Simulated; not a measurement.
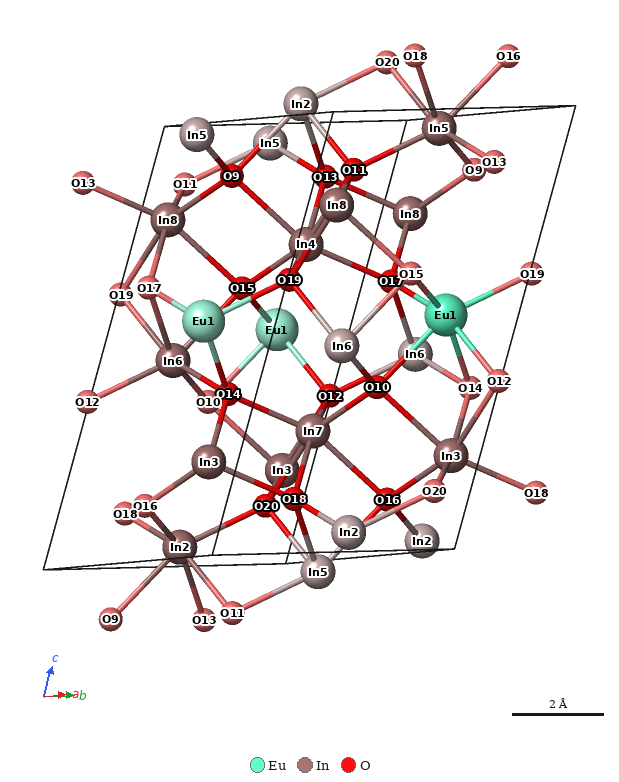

The structure (ball-and-stick view of the cell of the calculation, seen at an oblique angle; neighbours outside the cell are drawn fainter; atoms are numbered from 1 in the order of the input). Near neighbours in the crystal (not all of them lie inside the picture): Eu has 6 O at 2.13 to 2.26 Å; In has 6 O at 2.13 to 2.26 Å; O has 4 In at 2.13 to 2.26 Å; O has 1 Eu at 2.13 to 2.26 Å and 3 In at 2.13 to 2.26 Å.

Run report: EuIn7O12, single-point calculation (part 1 of 2)

EuIn7O12 (defect cell, 20 atoms in the cell), computed with DFT PBEsol+U, scalar-relativistic, plane waves, PAW, Ueff = 7 eV on Eu f, spin-polarised.

The structure derives from a Materials Project entry. It belongs to a series of runs on one base structure; here: search for the state of the open shells. Figures and captions count atoms from 1; the log counts them from 0 in places.

Input
```yaml
crystal:
  lattice:
    - [2.7562186578, -4.7739107521, 0.0]
    - [-2.7562186578, -4.7739107521, 0.0]
    - [0.0, -3.1826071681, -9.6913959631]
  atoms:
    - { symbol: Eu, position: [0.8212764034, 0.8212764034, 0.5361707897], spin: 6.0 }
    - { symbol: In, position: [0.3212764034, 0.3212764034, 0.0361707897] }
    - { symbol: In, position: [0.9287235966, 0.9287235966, 0.2138292103] }
    - { symbol: In, position: [0.4287235966, 0.4287235966, 0.7138292103] }
    - { symbol: In, position: [0.6787235966, 0.6787235966, 0.9638292103] }
    - { symbol: In, position: [0.1787235966, 0.1787235966, 0.4638292103] }
    - { symbol: In, position: [0.5712764034, 0.5712764034, 0.2861707897] }
    - { symbol: In, position: [0.0712764034, 0.0712764034, 0.7861707897] }
    - { symbol: O, position: [0.375, 0.0791444488, 0.875] }
    - { symbol: O, position: [0.875, 0.5791444488, 0.375] }
    - { symbol: O, position: [0.6708555512, 0.375, 0.875] }
    - { symbol: O, position: [0.1708555512, 0.875, 0.375] }
    - { symbol: O, position: [0.0791444488, 0.6708555512, 0.875] }
    - { symbol: O, position: [0.5791444488, 0.1708555512, 0.375] }
    - { symbol: O, position: [0.125, 0.4208555512, 0.625] }
    - { symbol: O, position: [0.625, 0.9208555512, 0.125] }
    - { symbol: O, position: [0.4208555512, 0.8291444488, 0.625] }
    - { symbol: O, position: [0.9208555512, 0.3291444488, 0.125] }
    - { symbol: O, position: [0.8291444488, 0.125, 0.625] }
    - { symbol: O, position: [0.3291444488, 0.625, 0.125] }
  host:
    lattice:
      - [2.7562186578, 1.591303584, 4.8456979816]
      - [-2.7562186578, 1.591303584, 4.8456979816]
      - [0.0, -3.1826071681, 4.8456979816]
    atoms:
      - { symbol: In, position: [0.6425528069, 0.6425528069, 0.6425528069] }
      - { symbol: In, position: [0.8574471931, 0.8574471931, 0.8574471931] }
      - { symbol: In, position: [0.3574471931, 0.3574471931, 0.3574471931] }
      - { symbol: In, position: [0.1425528069, 0.1425528069, 0.1425528069] }
      - { symbol: O, position: [0.0458555512, 0.75, 0.4541444488] }
      - { symbol: O, position: [0.75, 0.4541444488, 0.0458555512] }
      - { symbol: O, position: [0.4541444488, 0.0458555512, 0.75] }
      - { symbol: O, position: [0.9541444488, 0.25, 0.5458555512] }
      - { symbol: O, position: [0.5458555512, 0.9541444488, 0.25] }
      - { symbol: O, position: [0.25, 0.5458555512, 0.9541444488] }
basis:
  ecutwfc: 420
  xc_grid: 2
kpoints:
  mp_grid: { grid: [1, 1, 1], shift: [0.0, 0.0, 0.0] }
hamiltonian:
  xc: pbesol
  hubbard: { sites: [{ species: Eu, l: f, u_eff: 7.0 }] }
scf:
  occupations: { method: gaussian, width: 0.02 }
output:
  forces: true
  stress: false
  eigenvalues: true
  populations: true
  hubbard: { sites: [{ species: Eu, l: f }] }
magnetization:
  spin_polarized: true
```

Machine: 8 threads of Arm Neoverse V1, 24 GiB of memory available, shared host.

Launch command:
```bash
dft run input.yaml --threads 8 --pin off --max-ram 14336MiB --backend cpu --events-out ev --progress --plain --runs-dir out
```

The program's output
```
Eu: projections on atomic orbitals take those of the free atom [Kr 4d10] 4f7 5s2 5p6 5d0 6s2, of charge +0.00 (hamiltonian.pseudopotentials.projection_atoms); the dataset's partial waves leave at most 1.0e-3 of an orbital's norm unspanned inside its sphere
In: projections on atomic orbitals take those of the free atom [Kr] 4d10 5s2 5p1, of charge +0.00 (hamiltonian.pseudopotentials.projection_atoms); the dataset's partial waves leave at most 3.8e-6 of an orbital's norm unspanned inside its sphere
O: projections on atomic orbitals take those of the free atom [He] 2s2 2p4, of charge +0.00 (hamiltonian.pseudopotentials.projection_atoms); the dataset's partial waves leave at most 1.9e-8 of an orbital's norm unspanned inside its sphere
Engine: dft, aarch64-unknown-linux-gnu
Pseudopotentials: kind: paw
Pseudopotential: Eu, paw, valence charge 17, recommended cutoff 420 eV (normal), Eu.paw
Pseudopotential: In, paw, valence charge 13, recommended cutoff 420 eV (normal), In.paw
Pseudopotential: O, paw, valence charge 6, recommended cutoff 420 eV (normal), O.paw
Functional definition: PBEsol
  exchange = pbesol_x
  correlation = pbesol_c
Crystal: 20 atoms, lattice volume = 255.038 Å³
Basis set: ecut = 420 eV, 4995 PW (Γ), exchange–correlation on 80×80×144 points (8 copies of the dense FFT grid, shifted against one another)
Bands: 113, of which v1, the nominal top of the filled ones, is band 90 counted from 1 (89 counted from 0)
Symmetry: 3 space group operations
Space group: R3 (ITA 146), of the structure as read, at distance tolerance 6.3e-5 Å
Magnetic group: BNS 146.10 (UNI 1240), of the structure as read, at distance tolerance 6.3e-5 Å
k-points: 1
Non-local potential: Eu, projectors of the file, l = 0: 3, l = 1: 2, l = 2: 2, l = 3: 3
Non-local potential: In, projectors of the file, l = 0: 2, l = 1: 2, l = 2: 2, l = 3: 2
Non-local potential: O, projectors of the file, l = 0: 2, l = 1: 2, l = 2: 1
PAW form: soft (Blöchl's): semilocal exchange-correlation on the pseudo side does not see the compensation charge
PAW frozen core: Eu, regenerated for the run's functional, and the local potential with it (the file was generated under x = pbe(κ = 0.804, μ = 0.2195149727645171), c = pbe(β = 0.06672455060314922))
PAW frozen core: In, regenerated for the run's functional, and the local potential with it (the file was generated under x = pbe(κ = 0.804, μ = 0.2195149727645171), c = pbe(β = 0.06672455060314922))
PAW frozen core: O, regenerated for the run's functional, and the local potential with it (the file was generated under x = pbe(κ = 0.804, μ = 0.2195149727645171), c = pbe(β = 0.06672455060314922))
PAW one-centre angular grid: Eu, 590 points (default); XC on 64 Gauss nodes
PAW one-centre angular grid: In, 590 points (default); XC on 64 Gauss nodes
PAW one-centre angular grid: O, 110 points (default); XC on 64 Gauss nodes
Initial density: superposition of atomic densities (chi_scale 0.1, normalization cell, long waves kept whole (reshape's long-wave potential 1.13 eV rms))
Starting moments: Σ|m| = 6 μB on 1 of 20 sites
Initial wavefunctions: pseudopotential atomic-orbital guess
Functional: x = pbesol(κ = 0.804, μ = 0.12345679012345678), c = pbesol(β = 0.046)
SCF iter   1: F=—  HF=-54079.107090 eV  |F-HF|=—  |Δ(HF+E_count)|=         —  Δρ=1.16e-1 (↑6.02e-2 ↓1.16e-1)  dr2=8.86e1  dr2_m=5.82e0  M=4.000 μB ∫|m|=4.716 μB  β_m=0.30  ethr=3.10e-3  ⟨swp⟩=6.0  Hψ=888  notcnv=0  defer=1
preconditioner: auto → Resta (q_TF=auto, 2.574 Å⁻¹)  ε∞=4.4  [insulator: Δε(μ)=0.132 eV  Ē_g=16.721 eV  σ=0.020 eV  W_gap=1.00  n_scr=66 (ndim 8)  ℏωp=31.0 eV  f_vac=0.000  D(μ)=0.00/eV (n_scr^D=0)  ε∞_Penn≈4.4]
spin=Collinear: Resta preconditioning applied to the charge; magnetization (m = ρ↑ − ρ↓) channel mixes plain (no charge-response kernel on spin).
SCF iter   2: F=—  HF=-54078.978829 eV  |F-HF|=—  |Δ(HF+E_count)|=   1.28e-1  Δρ=1.65e-1 (↑1.65e-1 ↓7.15e-2)  dr2=2.83e1  dr2_m=3.04e1  M=6.000 μB ∫|m|=7.786 μB  β_m=1.00  ethr=3.10e-3  ⟨swp⟩=4.5  Hψ=554  notcnv=0  defer=34
preconditioner: auto → Kerker (q_TF=auto, 2.574 Å⁻¹)  [metal: Δε(μ)=0.000 eV  Ē_g=15.418 eV  σ=0.020 eV  W_gap=0.00  n_scr=66 (ndim 8)  ℏωp=31.0 eV  f_vac=0.000  D(μ)=56.42/eV (n_scr^D=1092)]
spin=Collinear: Kerker preconditioning applied to the charge; magnetization (m = ρ↑ − ρ↓) channel mixes plain (no charge-response kernel on spin).
SCF iter   3: F=—  HF=-54070.890807 eV  |F-HF|=—  |Δ(HF+E_count)|=    8.09e0  Δρ=5.39e-2 (↑5.39e-2 ↓2.36e-2)  dr2=7.67e0  dr2_m=2.11e0  M=6.000 μB ∫|m|=7.544 μB  β_m=1.00  ethr=3.10e-3  ⟨swp⟩=4.0  Hψ=482  notcnv=0  defer=33
SCF iter   4: F=—  HF=-54082.077059 eV  |F-HF|=—  |Δ(HF+E_count)|=    1.12e1  Δρ=2.76e-1 (↑2.76e-1 ↓1.81e-2)  dr2=2.61e2  dr2_m=4.29e1  M=2.000 μB ∫|m|=2.555 μB  β_m=0.30  ethr=3.10e-3  ⟨swp⟩=5.0  Hψ=459  notcnv=0  defer=31
SCF iter   5: F=—  HF=-54069.863836 eV  |F-HF|=—  |Δ(HF+E_count)|=    1.22e1  Δρ=2.78e-2 (↑1.50e-2 ↓2.78e-2)  dr2=1.43e0  dr2_m=8.29e-1  M=5.693 μB ∫|m|=6.305 μB  β_m=1.00  ethr=3.10e-3  ⟨swp⟩=4.0  Hψ=485  notcnv=0  defer=35
SCF iter   6: F=—  HF=-54073.068994 eV  |F-HF|=—  |Δ(HF+E_count)|=    3.21e0  Δρ=7.70e-2 (↑7.70e-2 ↓9.50e-3)  dr2=2.17e1  dr2_m=3.32e0  M=6.873 μB ∫|m|=7.256 μB  β_m=1.00  ethr=7.93e-4  ⟨swp⟩=5.0  Hψ=655  notcnv=0  defer=25
SCF iter   7: F=—  HF=-54075.893478 eV  |F-HF|=—  |Δ(HF+E_count)|=    2.82e0  Δρ=7.13e-2 (↑7.13e-2 ↓1.20e-2)  dr2=1.69e1  dr2_m=2.42e0  M=6.000 μB ∫|m|=7.894 μB  β_m=1.00  ethr=7.93e-4  ⟨swp⟩=2.5  Hψ=423  notcnv=0  defer=31
SCF iter   8: F=—  HF=-54073.909307 eV  |F-HF|=—  |Δ(HF+E_count)|=    1.98e0  Δρ=4.75e-2 (↑4.75e-2 ↓8.54e-3)  dr2=7.22e0  dr2_m=1.20e0  M=6.000 μB ∫|m|=7.776 μB  β_m=1.00  ethr=7.93e-4  ⟨swp⟩=3.5  Hψ=433  notcnv=0  defer=34
SCF iter   9: F=—  HF=-54073.193173 eV  |F-HF|=—  |Δ(HF+E_count)|=   7.16e-1  Δρ=2.07e-2 (↑2.07e-2 ↓6.79e-3)  dr2=1.69e0  dr2_m=2.22e-1  M=6.000 μB ∫|m|=7.387 μB  β_m=0.30  ethr=7.93e-4  ⟨swp⟩=4.0  Hψ=429  notcnv=0  defer=34
Mixer restart at iter 9: flushing history
spin-set hold released at iteration 9 (site moments contracting): the magnetisation degrees of freedom join the quasi-Newton model from the next iteration; the mixer history was flushed
SCF iter  10: F=—  HF=-54073.078401 eV  |F-HF|=—  |Δ(HF+E_count)|=   1.15e-1  Δρ=7.89e-3 (↑7.89e-3 ↓3.88e-3)  dr2=1.34e-1  dr2_m=6.34e-2  M=6.000 μB ∫|m|=6.903 μB  β_m=0.28  ethr=7.93e-4  ⟨swp⟩=2.0  Hψ=394  notcnv=0  defer=34
SCF iter  11: F=—  HF=-54073.109443 eV  |F-HF|=—  |Δ(HF+E_count)|=   3.10e-2  Δρ=4.97e-3 (↑4.97e-3 ↓3.24e-3)  dr2=8.51e-2  dr2_m=3.09e-2  M=6.000 μB ∫|m|=6.907 μB  β_m=0.49  ethr=7.42e-5  ⟨swp⟩=3.5  Hψ=343  notcnv=0  defer=31
SCF iter  12: F=—  HF=-54073.202733 eV  |F-HF|=—  |Δ(HF+E_count)|=   9.33e-2  Δρ=5.76e-3 (↑5.76e-3 ↓1.47e-3)  dr2=9.46e-2  dr2_m=2.51e-2  M=6.000 μB ∫|m|=6.708 μB  β_m=0.82  ethr=4.73e-5  ⟨swp⟩=3.0  Hψ=314  notcnv=0  defer=31
SCF iter  13: F=—  HF=-54073.229700 eV  |F-HF|=—  |Δ(HF+E_count)|=   2.70e-2  Δρ=3.18e-3 (↑3.18e-3 ↓1.19e-3)  dr2=5.88e-2  dr2_m=4.16e-3  M=6.000 μB ∫|m|=6.589 μB  β_m=0.74  ethr=4.73e-5  ⟨swp⟩=2.5  Hψ=420  notcnv=0  defer=34
SCF iter  14: F=—  HF=-54073.221728 eV  |F-HF|=—  |Δ(HF+E_count)|=   7.97e-3  Δρ=5.61e-4 (↑5.61e-4 ↓3.97e-4)  dr2=1.77e-2  dr2_m=1.15e-4  M=6.000 μB ∫|m|=6.616 μB  β_m=0.87  ethr=3.27e-5  ⟨swp⟩=2.5  Hψ=270  notcnv=0  defer=34
SCF iter  15: F=—  HF=-54073.220560 eV  |F-HF|=—  |Δ(HF+E_count)|=   1.17e-3  Δρ=1.47e-3 (↑1.47e-3 ↓2.92e-4)  dr2=1.01e-2  dr2_m=1.12e-3  M=6.000 μB ∫|m|=6.658 μB  β_m=0.93  ethr=9.85e-6  ⟨swp⟩=2.5  Hψ=418  notcnv=0  defer=34
SCF iter  16: F=—  HF=-54073.219224 eV  |F-HF|=—  |Δ(HF+E_count)|=   1.34e-3  Δρ=7.30e-4 (↑7.30e-4 ↓2.57e-4)  dr2=3.83e-3  dr2_m=2.44e-4  M=6.000 μB ∫|m|=6.652 μB  β_m=0.85  ethr=5.62e-6  ⟨swp⟩=2.0  Hψ=229  notcnv=0  defer=34
SCF iter  17: F=—  HF=-54073.218567 eV  |F-HF|=—  |Δ(HF+E_count)|=   6.58e-4  Δρ=2.34e-4 (↑2.34e-4 ↓1.79e-4)  dr2=7.89e-4  dr2_m=1.94e-5  M=6.000 μB ∫|m|=6.644 μB  β_m=0.77  ethr=2.13e-6  ⟨swp⟩=2.0  Hψ=275  notcnv=0  defer=34
SCF iter  18: F=—  HF=-54073.218394 eV  |F-HF|=—  |Δ(HF+E_count)|=   1.72e-4  Δρ=7.40e-5 (↑7.40e-5 ↓5.72e-5)  dr2=6.75e-5  dr2_m=3.29e-6  M=6.000 μB ∫|m|=6.639 μB  β_m=0.89  ethr=4.38e-7  ⟨swp⟩=2.0  Hψ=267  notcnv=0  defer=34
SCF iter  19: F=—  HF=-54073.218420 eV  |F-HF|=—  |Δ(HF+E_count)|=   2.52e-5  Δρ=7.55e-5 (↑7.55e-5 ↓4.81e-5)  dr2=4.45e-5  dr2_m=1.44e-6  M=6.000 μB ∫|m|=6.640 μB  β_m=0.80  ethr=3.75e-8  ⟨swp⟩=2.0  Hψ=374  notcnv=0  defer=34
SCF iter  20: F=—  HF=-54073.218416 eV  |F-HF|=—  |Δ(HF+E_count)|=   3.47e-6  Δρ=2.27e-5 (↑2.27e-5 ↓2.13e-5)  dr2=8.54e-6  dr2_m=3.94e-8  M=6.000 μB ∫|m|=6.640 μB  β_m=0.87  ethr=2.47e-8  ⟨swp⟩=2.0  Hψ=357  notcnv=0  defer=34
SCF iter  21: F=—  HF=-54073.218418 eV  |F-HF|=—  |Δ(HF+E_count)|=   1.38e-6  Δρ=3.15e-5 (↑3.15e-5 ↓5.78e-6)  dr2=2.55e-6  dr2_m=6.93e-7  M=6.000 μB ∫|m|=6.640 μB  β_m=0.94  ethr=4.75e-9  ⟨swp⟩=2.0  Hψ=356  notcnv=0  defer=34
SCF iter  22: F=—  HF=-54073.218418 eV  |F-HF|=—  |Δ(HF+E_count)|=   5.71e-7  Δρ=1.16e-5 (↑1.16e-5 ↓8.51e-6)  dr2=9.01e-7  dr2_m=4.77e-8  M=6.000 μB ∫|m|=6.640 μB  β_m=0.86  ethr=1.42e-9  ⟨swp⟩=2.0  Hψ=373  notcnv=0  defer=34
SCF iter  23: F=—  HF=-54073.218418 eV  |F-HF|=—  |Δ(HF+E_count)|=   3.77e-8  Δρ=1.11e-5 (↑1.11e-5 ↓2.55e-6)  dr2=3.20e-7  dr2_m=7.35e-8  M=6.000 μB ∫|m|=6.640 μB  β_m=0.93  ethr=5.01e-10  ⟨swp⟩=2.0  Hψ=373  notcnv=0  defer=34
SCF iter  24: F=-54073.218418 eV  HF=-54073.218418 eV  |F-HF|=3.40e-8  |Δ(HF+E_count)|=   3.29e-8  Δρ=3.38e-6 (↑3.38e-6 ↓1.05e-6)  dr2=7.89e-8  dr2_m=5.78e-9  M=6.000 μB ∫|m|=6.640 μB  ethr=5.56e-11  ⟨swp⟩=12.5  Hψ=1190  notcnv=0
SCF 1 converged in 24 iterations: F = -54073.218418 eV  dr2 = 7.89e-8
  greatest PAW one-centre occupation: 1.000 electrons in one spin orbital (limit 2), on the Eu atom at site 0 (counted from 0), in its partial waves of l = 0
Symmetry: 1 space group operations
Initial density: read from a saved state, or passed on in memory by an earlier SCF of this step, an earlier step, the calling program or the single point that the run made first
Starting moments: Σ|m| = 6 μB on 1 of 20 sites; this step starts from the density that it was given
SCF iter   1: F=—  HF=-54074.644082 eV  |F-HF|=—  |Δ(HF+E_count)|=         —  Δρ=1.80e-2 (↑1.80e-2 ↓2.73e-6)  dr2=6.56e-1  dr2_m=1.89e-1  M=6.000 μB ∫|m|=6.205 μB  ethr=5.56e-7  ⟨swp⟩=2.0  Hψ=1602  notcnv=0
preconditioner: auto → Resta (q_TF=auto, 2.574 Å⁻¹)  ε∞=4.7  [insulator: Δε(μ)=1.340 eV  Ē_g=16.089 eV  σ=0.020 eV  W_gap=1.00  n_scr=66 (ndim 8)  ℏωp=31.0 eV  f_vac=0.020  D(μ)=0.00/eV (n_scr^D=0)  ε∞_Penn≈4.7]
spin=Collinear: Resta preconditioning applied to the charge; magnetization (m = ρ↑ − ρ↓) channel mixes plain (no charge-response kernel on spin).
SCF iter   2: F=—  HF=-54074.517291 eV  |F-HF|=—  |Δ(HF+E_count)|=         —  Δρ=4.30e-3 (↑4.30e-3 ↓3.94e-3)  dr2=1.44e-1  dr2_m=2.79e-3  M=6.000 μB ∫|m|=6.264 μB  ethr=5.56e-7  ⟨swp⟩=1.0  Hψ=1421  notcnv=0
SCF iter   3: F=—  HF=-54074.497772 eV  |F-HF|=—  |Δ(HF+E_count)|=   1.95e-2  Δρ=5.65e-4 (↑5.65e-4 ↓4.17e-4)  dr2=1.98e-3  dr2_m=1.03e-4  M=6.000 μB ∫|m|=6.154 μB  ethr=5.56e-7  ⟨swp⟩=1.5  Hψ=840  notcnv=0
SCF iter   4: F=—  HF=-54074.504776 eV  |F-HF|=—  |Δ(HF+E_count)|=   7.00e-3  Δρ=5.74e-4 (↑5.74e-4 ↓4.10e-4)  dr2=2.30e-3  dr2_m=7.92e-5  M=6.000 μB ∫|m|=6.149 μB  ethr=5.56e-7  ⟨swp⟩=2.0  Hψ=763  notcnv=0
SCF iter   5: F=—  HF=-54074.505177 eV  |F-HF|=—  |Δ(HF+E_count)|=   4.01e-4  Δρ=8.94e-5 (↑7.56e-5 ↓8.94e-5)  dr2=1.70e-4  dr2_m=2.90e-6  M=6.000 μB ∫|m|=6.153 μB  ethr=5.56e-7  ⟨swp⟩=1.5  Hψ=653  notcnv=0
SCF iter   6: F=—  HF=-54074.507145 eV  |F-HF|=—  |Δ(HF+E_count)|=   1.97e-3  Δρ=3.78e-5 (↑2.21e-5 ↓3.78e-5)  dr2=8.19e-6  dr2_m=6.11e-7  M=6.000 μB ∫|m|=6.152 μB  ethr=9.46e-8  ⟨swp⟩=1.5  Hψ=665  notcnv=0
SCF iter   7: F=—  HF=-54074.507256 eV  |F-HF|=—  |Δ(HF+E_count)|=   1.11e-4  Δρ=1.16e-5 (↑6.55e-6 ↓1.16e-5)  dr2=4.63e-7  dr2_m=4.48e-8  M=6.000 μB ∫|m|=6.151 μB  ethr=4.55e-9  ⟨swp⟩=1.5  Hψ=659  notcnv=0
SCF iter   8: F=-54074.507256 eV  HF=-54074.507256 eV  |F-HF|=1.73e-8  |Δ(HF+E_count)|=   1.16e-7  Δρ=1.60e-6 (↑1.60e-6 ↓1.27e-6)  dr2=1.89e-8  dr2_m=4.83e-10  M=6.000 μB ∫|m|=6.151 μB  ethr=5.56e-11  ⟨swp⟩=1.5  Hψ=645  notcnv=0
SCF iter   9: F=-54074.507256 eV  HF=-54074.507256 eV  |F-HF|=1.74e-8  |Δ(HF+E_count)|=  5.09e-11  Δρ=1.60e-6 (↑1.60e-6 ↓1.27e-6)  dr2=1.90e-8  dr2_m=4.84e-10  M=6.000 μB ∫|m|=6.151 μB  ethr=1.05e-11  ⟨swp⟩=1.5  Hψ=789  notcnv=0
SCF 2 converged in 9 iterations: F = -54074.507256 eV  dr2 = 1.90e-8
```

The PBEsol+U single point behind this (20 atoms in its input) took 34 s of wall time on 8 threads of Arm Neoverse V1. The machine was shared, so the time is rough. The program was a development build.
